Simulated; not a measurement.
# Charge state +2 of V_C (site 2) in SiC (P6_3mc), part 2 of 2

One charge state (+2) of a vacancy in SiC (P6_3mc), run in a cell of 108 host atoms with 1 C taken out.

Plane-wave PAW DFT, r2SCAN and HSE06; relaxation and single points of a defect supercell at fixed charge in a uniform background.

So far: The starting structure; Relaxation, r2SCAN.

In doubt: a hybrid run on one k-point, which bears on gaps, levels and energies.

## 3. Geometry, HSE06

Level of this step: plane-wave PAW DFT, HSE06; relaxation of all atoms of a supercell at fixed charge in a uniform background; PAW set soft_1.

A change of functional changes the forces, most of all where a carrier localises, so the structure is relaxed again under HSE06.

The input, qp2.hrelax/input.yaml:

```yaml
crystal:
  checkpoint: "../qp2.relax.run"
  host: checkpoint
total_charge: 2
basis:
  ecutwfc: 420
  xc_grid: 2
hamiltonian:
  xc: hse06
  pseudopotentials: { kind: paw, paw: { folder: soft_1 } }
kpoints:
  mp_grid: { grid: [1, 1, 1], shift: [0.25, 0.25, 0.25] }
scf:
  occupations: { method: fixed }
  max_iter: 60
output:
  forces: true
  charged_corrections:
    epsilon: [7.09, 7.09, 7.35]
    static_epsilon: [10.43, 10.43, 10.95]
    defect_position: [0.666667, 0.666667, 0.374367]
relax:
  f_tol: 0.03
  max_steps: 40
  escape_saddle: false
checkpoint:
  write: "../qp2.hrelax.run"
  compress: false
  write_wavefunctions: true
  write_every: 100000
```

Run with:

```console
$ dft run input.yaml --threads 4 --pin off --max-ram 14131MiB --backend cpu --events-out ev --progress --plain --runs-dir out
```

Numbers of over 12 decimals in the logs are rounded to 6 here.

The log of the run:

```text
[...]
Warning: kpoints.mp_grid.shift: disabling space-group detection — at a shift other than 0 and half a step a hybrid functional's run that is held to the crystal's symmetry can end above its lowest state, and by default nothing tells of it, so the full k-mesh [...]
crystal.checkpoint: the structure is that of <dir>, a `relax` run, at its step 7: its result, under r2scan at a charge of 2 e; 107 atoms read, 0 with a starting moment; this deck's functional is hse06; no density is read with it (checkpoint.read); [...]
exact exchange: scf.exx.singularity resolves to wigner_seitz, which cuts the screened interaction at the faces of the exchange supercell's Wigner-Seitz cell, so that each pair interacts once, at the shortest of its separations (the periodic images that this [...]
[...]
davidson cushion auto → on  (no smearing: the cushion is to keep the highest requested band from converging to the state above it; pin scf.eigensolver.cushion to override)
Crystal: 107 atoms, lattice volume = 1116.095 Å³
Basis set: ecut = 420 eV, 21747 PW (Γ), exchange–correlation on 128×128×216 points (8 copies of the dense FFT grid, shifted against one another)
Bands: 320, of which v1, the nominal top of the filled ones, is band 213 counted from 1 (212 counted from 0)
Symmetry: 1 space group operations
k-points: 1
[...]
SCF iter   1: F=—  HF=-47759.575748 eV  |F-HF|=—  |Δ(HF+E_count)|=         —  Δρ=1.40e-1  dr2=2.72e2  ethr=1.00e-1  ⟨swp⟩=6.0  Hψ=1270  notcnv=0
[...]
SCF iter  15: F=-47676.954707 eV  HF=-47676.954707 eV  |F-HF|=5.03e-9  |Δ(HF+E_count)|=   1.53e-8  Δρ=8.85e-7  dr2=1.08e-8  ethr=4.66e-11  ⟨swp⟩=5.0  Hψ=840  notcnv=0
SCF 1 converged in 15 iterations: F = -47676.954707 eV  dr2 = 1.08e-8
[...]
Exchange kernel: α = 0.2500, screened, ω = 0.2079 Å⁻¹, Wigner–Seitz truncation, v(0) = 889.3180 eV·Å³, q-mesh 1×1×1, nearest image of the exchange supercell L = 9.24 Å, pair-density grid 40×40×72, without the augmentation charges, whose exchange is taken in [...]
Frozen-core exchange: fock
[...]
SCF iter   9: F=-47711.044089 eV  HF=-47711.044095 eV  |F-HF|=5.62e-6  |Δ(HF+E_count)|=   5.12e-5  Δρ=1.54e-5  dr2=1.52e-5  ethr=6.72e-8  ⟨swp⟩=4.0  Hψ=775  notcnv=0
SCF 2 stopped early in 9 iterations: F = -47711.044089 eV  dr2 = 1.52e-5
  Residual-converged pass: ⟨swp⟩=4.0  Hψ=916  notcnv=0  max |occ|·‖R‖ = 3.9e-6 eV (tolerance 6.7e-6 eV)  dr2=1.48e-5  dr2_onsite=9.25e-8  max |Δocc| = 0.0e0
hybrid outer 1: dexx = +1.449e-1 eV, tail = 5.37e-5 eV
SCF iter   1: F=—  HF=-47711.043300 eV  |F-HF|=—  |Δ(HF+E_count)|=         —  Δρ=1.62e-5  dr2=3.28e-6  ethr=6.30e-8  ⟨swp⟩=6.0  Hψ=835  notcnv=0
[...]
SCF iter   3: F=-47711.043300 eV  HF=-47711.043300 eV  |F-HF|=2.20e-9  |Δ(HF+E_count)|=   3.41e-8  Δρ=2.21e-6  dr2=7.45e-8  ethr=5.77e-11  ⟨swp⟩=4.0  Hψ=851  notcnv=0
SCF 3 converged in 3 iterations: F = -47711.043300 eV  dr2 = 7.45e-8
[...]
hybrid outer 2: dexx = +4.826e-7 eV, tail = 1.53e-7 eV, Δε = 5.90e-4 eV (about 3.95e-5 eV left of the loop's levels), ΔF = 1.05e-3 eV/Å (tail 6.55e-4)
relax step   1: F+E_penalty+E_count = -47711.04330077 eV  Δ(F+E_penalty+E_count) = +0.000e0 eV  max|allowed force component| = 6.069e-2 eV/Å  Δτ_max = 0.0000 Å  (27 SCF iters, accepted)
[...]
SCF iter   9: F=-47711.043992 eV  HF=-47711.043992 eV  |F-HF|=5.03e-8  |Δ(HF+E_count)|=   1.96e-7  Δρ=2.06e-6  dr2=2.01e-7  ethr=1.68e-10  ⟨swp⟩=6.0  Hψ=860  notcnv=0  defer=35
SCF 4 stopped early in 9 iterations: F = -47711.043992 eV  dr2 = 2.01e-7
[...]
hybrid outer 1: dexx = +7.912e-4 eV, tail = 3.64e-7 eV
SCF iter   1: F=—  HF=-47711.043990 eV  |F-HF|=—  |Δ(HF+E_count)|=         —  Δρ=1.87e-6  dr2=5.63e-8  ethr=4.27e-10  ⟨swp⟩=10.0  Hψ=870  notcnv=0
SCF iter   2: F=-47711.043990 eV  HF=-47711.043990 eV  |F-HF|=1.04e-8  |Δ(HF+E_count)|=   8.80e-9  Δρ=6.25e-7  dr2=1.29e-8  ethr=1.28e-11  ⟨swp⟩=5.0  Hψ=914  notcnv=0
SCF 5 converged in 2 iterations: F = -47711.043990 eV  dr2 = 1.29e-8
[...]
relax step   2: F+E_penalty+E_count = -47711.04398953 eV  Δ(F+E_penalty+E_count) = -6.888e-4 eV  max|allowed force component| = 2.716e-2 eV/Å  Δτ_max = 0.0050 Å  (11 SCF iters, accepted)
hybrid SCF converged: 2 outer / 11 inner (+0 warm-up), last move |dexx| = 8.18e-9 eV, tail = 2.59e-8 eV
Stability not checked: this state was not tested for a lower state beside it, because the functional holds exact exchange (a hybrid, or Hartree-Fock), whose exchange loop this test does not read (fock_operator; see scf.lower_state_search)
Free energy (F): -47711.043990 eV
[...]
Internal energy: -47711.043990 eV  (E = F + TS)
E sigma→0 (E₀):  -47711.043990 eV
Fermi energy:    8.535808 eV
[...]
--- Forces (eV/Å), atoms counted from 1 ---
  atom   1  Si     0.00092598    -0.00035924     0.00121310
  atom   2  Si    -0.00402784     0.00053647    -0.00151758
  [... 5 atoms left out ...]
  atom   8  C      0.00232042    -0.01374699    -0.00529412
  [... 23 atoms left out ...]
  atom  32  C     -0.02467172     0.00875436    -0.00396069
  [... 17 atoms left out ...]
  atom  50  Si     0.00111266    -0.00950116    -0.00738577
  [... 7 atoms left out ...]
  atom  58  C     -0.00045647    -0.00056832     0.02716428
  [... 3 atoms left out ...]
  atom  62  Si     0.01533850    -0.00920165     0.00820939
  [... 7 atoms left out ...]
  atom  70  C     -0.00478047     0.00387870     0.00403803
  [... 21 atoms left out ...]
  atom  92  C     -0.01905139     0.02124424    -0.00346075
  [... 5 atoms left out ...]
  atom  98  Si     0.00546340    -0.00065998    -0.00397148
  [... 2 atoms left out ...]
  atom 101  Si    -0.00552798     0.00205413    -0.00020517
  [... 3 atoms left out ...]
  atom 105  C      0.00033398     0.00029679     0.02266681
  [... 2 atoms left out ...]
  max |Σ_I F_I| component: 2.61e-4 eV/Å
[...]
--- Band table (eV) ---
[...]
guard bands above this table: 30 of the run's 320 bands. The solve was not asked for them (output.publish_guard_bands: true or output.eigenvalues: true publishes all)
--- Relaxed structure (2 steps of the walk, 2 accepted, 0 SCFs on fresh bases) ---
  F+E_penalty+E_count = -47711.04398953 eV   max|allowed force component| = 2.716e-2 eV/Å
  atoms:
    - { symbol: Si, position: [0.111122, 0.221482, 0.833193] }
    - { symbol: Si, position: [0.221837, 0.110765, 0.332503] }
    [... 5 atoms left out ...]
    - { symbol: C, position: [-0.001666, -0.000205, 0.374637] }
    [... 23 atoms left out ...]
    - { symbol: C, position: [-0.002792, 0.664879, 0.375024] }
    [... 17 atoms left out ...]
    - { symbol: Si, position: [0.547574, 0.429717, 0.329984] }
    [... 7 atoms left out ...]
    - { symbol: C, position: [0.556250, 0.446836, 0.208452] }
    [... 3 atoms left out ...]
    - { symbol: Si, position: [0.549085, 0.783674, 0.330417] }
    [... 7 atoms left out ...]
    - { symbol: C, position: [0.556010, 0.776618, 0.208326] }
    [... 21 atoms left out ...]
    - { symbol: C, position: [0.667777, 0.335424, 0.375042] }
    [... 5 atoms left out ...]
    - { symbol: Si, position: [0.902832, 0.785048, 0.329901] }
    [... 2 atoms left out ...]
    - { symbol: Si, position: [0.665711, 0.666770, 0.508615] }
    [... 3 atoms left out ...]
    - { symbol: C, position: [0.885786, 0.776327, 0.208373] }
    [... 2 atoms left out ...]
```

Wall time 14 min (4 threads of Arm Neoverse V1, shared host); peak memory 3.4 GiB.

Relaxation path:

```csv
step,energy less that of the first step (eV),largest force component (eV/Å)
1,0.0000,0.0607
2,-0.0007,0.0272
```

The largest force component ends at 0.0272 eV/Å, within the tolerance of 0.03 eV/Å. The energy fell by 0.00 eV.

The atoms nearest to the centre after the run:

```csv
atom,distance (Å)
Si62,1.990
Si98,2.005
Si50,2.010
Si101,2.028
C105,3.060
C32,3.061
C58,3.062
C92,3.065
C70,3.067
C106,3.069
C8,3.070
C59,3.073
C80,3.074
C68,3.076
C56,3.077
C71,3.081
```

## 4. Levels and charges at this geometry

This run also reports how far each state near the gap is spread.

The input, qp2.hybq/input.yaml:

```yaml
crystal:
  checkpoint: "../qp2.hrelax.run"
  host: checkpoint
total_charge: 2
basis:
  ecutwfc: 420
  xc_grid: 2
hamiltonian:
  xc: hse06
  pseudopotentials: { kind: paw, paw: { folder: soft_1 } }
kpoints:
  mp_grid: { grid: [1, 1, 1], shift: [0.25, 0.25, 0.25] }
scf:
  occupations: { method: fixed }
  max_iter: 60
output:
  forces: true
  charged_corrections:
    epsilon: [7.09, 7.09, 7.35]
    static_epsilon: [10.43, 10.43, 10.95]
    defect_position: [0.666667, 0.666667, 0.374367]
  eigenvalues: true
  eigenstates: { localisation: true }
  populations: true
checkpoint:
  read: "../qp2.hrelax.run"
  write: "../qp2.hybq.run"
  compress: false
  write_wavefunctions: false
  write_every: 100000
```

The log of the run:

```text
[...]
Crystal: 107 atoms, lattice volume = 1116.095 Å³
Basis set: ecut = 420 eV, 21747 PW (Γ), exchange–correlation on 128×128×216 points (8 copies of the dense FFT grid, shifted against one another)
Bands: 320, of which v1, the nominal top of the filled ones, is band 213 counted from 1 (212 counted from 0)
Symmetry: 1 space group operations
k-points: 1
[...]
Stability of the state it starts from, as read at its close in the unpolarized treatment: not read, because the functional holds exact exchange (a hybrid, or Hartree-Fock), whose exchange loop this test does not read (fock_operator)
[...]
Frozen-core exchange: fock
[...]
SCF iter   2: F=-47711.043990 eV  HF=-47711.043990 eV  |F-HF|=2.21e-8  |Δ(HF+E_count)|=  4.80e-10  Δρ=5.83e-7  dr2=2.33e-8  ethr=3.63e-12  ⟨swp⟩=5.0  Hψ=1021  notcnv=0
SCF 1 converged in 2 iterations: F = -47711.043990 eV  dr2 = 2.33e-8
[...]
[... 2 atoms left out ...]
  atom 101  Si    -0.00550777     0.00204482    -0.00016931
[...]
atom 105  C      0.00035591     0.00029645     0.02265500
  atom 106  C     -0.01274993    -0.00657705    -0.00294041
  [... 1 atom left out ...]
  max |Σ_I F_I| component: 2.35e-5 eV/Å
[...]
F Makov-Payne    = n/a  (the rows are of the electrons' constant alone; dft place-levels tells what screens the charge)
[...]
--- Band table (eV) ---
[...]
--- Löwdin populations: 107 sites ---
  site symbol       q [e]
     0     Si      2.9453
     1     Si      2.9302
[...]
31      C      4.9282
[...]
49     Si      3.0589
[...]
57      C      4.9221
[...]
61     Si      3.1198
[...]
69      C      4.9229
  [... 21 atoms left out ...]
    91      C      4.9284
  [... 5 atoms left out ...]
    97     Si      3.0625
  [... 2 atoms left out ...]
   100     Si      3.0893
  [... 3 atoms left out ...]
   104      C      4.9210
   105      C      4.9254
  [... 1 atom left out ...]
  spilling = 0.009952 (of n_electrons = 426.000000)
[key lines of the parts left out:]
Free energy (F): -47711.043990 eV
Fermi energy:    8.535803 eV
```

Elapsed: 5.4 min, on 4 threads; peak memory 3.7 GiB; 21 min of CPU time.

From eigenstates.tsv, first k-point; energies on the run's zero. The participation number counts the atoms that a state is spread over, of 107; bands count from 0.

```csv
spin,band,energy (eV),occupation,participation,largest share on,share
both,207,8.094,2.00,58.9,C43,0.04
both,208,8.159,2.00,67.8,C79,0.03
both,209,8.312,2.00,72.7,C45,0.03
both,210,8.346,2.00,69.4,C19,0.04
both,211,8.483,2.00,74.4,Si98,0.03
both,212,8.536,2.00,63.2,C19,0.03
both,213,11.263,0.00,10.6,Si50,0.21
both,214,11.400,0.00,15.2,Si101,0.20
both,215,11.653,0.00,11.2,Si62,0.24
both,216,12.301,0.00,98.3,Si64,0.02
both,217,12.512,0.00,84.0,Si101,0.05
```

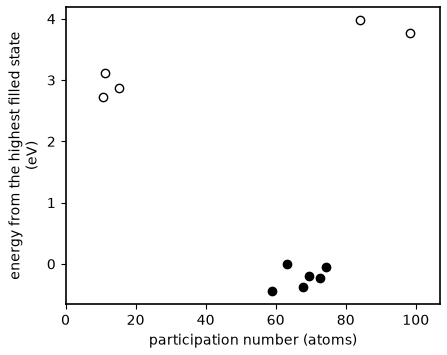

States next to the filling edge at the first k-point: energy against spread. Filled marks are occupied, open marks empty.

Under HSE06 at one point at (¼, ¼, ¼), the highest filled state is spread over 63 of 107 atoms, and the lowest empty one, 2.73 eV above it, is spread over 11 of 107 atoms.

Valence electrons by atom (Löwdin), nearest atoms first, with the excess over far atoms of the same element, which can also hold differences between inequivalent host sites (the log counts sites from 0):

```csv
atom,distance from the centre (Å),electrons,excess
Si62,1.99,3.120,0.166
Si98,2.00,3.063,0.109
Si50,2.01,3.059,0.105
Si101,2.03,3.089,0.136
C105,3.06,4.921,-0.022
C32,3.06,4.928,-0.015
C58,3.06,4.922,-0.021
C92,3.06,4.928,-0.015
```

## 5. What came out

| Property | Result |
| --- | --- |
| charge | +2 |
| total moment | none, the run has no spin polarisation |
| energy gained in the first finished relaxation of this state as set up | 4.16 eV, from the randomly displaced start |
| largest displacement from the ideal sites (HSE06) | 0.14 Å, counted against the far atoms |
| atoms nearest to the centre (HSE06) | Si 1.99, Si 2.00, Si 2.01, Si 2.03, C 3.06, C 3.06, C 3.06, C 3.06, C 3.07, C 3.07, C 3.07, C 3.07, C 3.07, C 3.08 Å |
| highest filled state at the first k-point | spread over 63 of 107 atoms |
| lowest empty state at the first k-point | 2.73 eV above it, spread over 11 of 107 atoms |

In words: At charge +2 the cell relaxes by 4.16 eV from its start (a figure that depends in part on that start) in its first finished relaxation; after the last one (HSE06) atoms stand up to 0.14 Å from the ideal sites; at the first k-point the highest filled state is spread over 63 of 107 atoms and the lowest empty one lies 2.73 eV above it. The energy fell by 4.157 eV from the randomly displaced start; against the sites as typed, Si101 ends farthest off, by 0.13 Å, once the mean shift is taken out. Under HSE06, first to last step the energy falls by 0.001 eV; the largest move, 0.005 Å, is that of Si50. Limits: one k-point off the zone centre stands for the whole zone.

[Logs are printed without paths, hosts, clocks, repeated set-up lines and the standing remarks that a program may print on its own settings, such as how far it seeks lower states.]

[Hosts, paths, dates, database ids (printed as entryN), source tags and the programs' standing remarks are cut or masked in the printed files.]

[A defect's name tells the site on which it was built; relaxed atoms can leave that site.]

[For some hosts the program warned that the k-mesh of the response run may be too coarse for force constants and the static dielectric constant; such warnings are not shown here.]
